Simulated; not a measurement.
# How the atoms sit in CsGeBr₃

CsGeBr₃, orthorhombic, space group Amm2 (No. 38); a = 5.473 Å, b = 7.760 Å and c = 7.830 Å. Cell and atoms were relaxed with PBEsol.

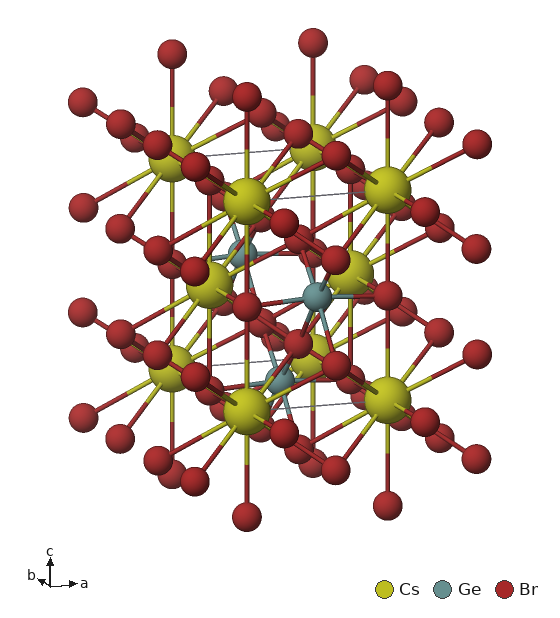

Atoms beyond the cell are drawn where they complete the neighbours of those inside.

## Questions

1. How many Br atoms surround each Cs, and how are they arranged?
2. By how many Br atoms is Ge surrounded, and in which shape?
3. And seen from Br: to which atoms is it bound?

## Answers

1. Twelve Br, at the corners of a cuboctahedron, 3.88–3.94 Å away.
2. Six Br, at the corners of a distorted octahedron, four at 2.59–2.74 Å and two at 2.92 Å.
3. To four Cs and two Ge.

Whether CsGeBr₃ takes this structure at room conditions isn't tested here.

Measured cost: 4 min on 4 threads of Arm Neoverse V2, shared host (cell relaxation, PBEsol, CsGeBr3, 5 atoms, k-mesh 12×12×12, cutoff 420 eV).
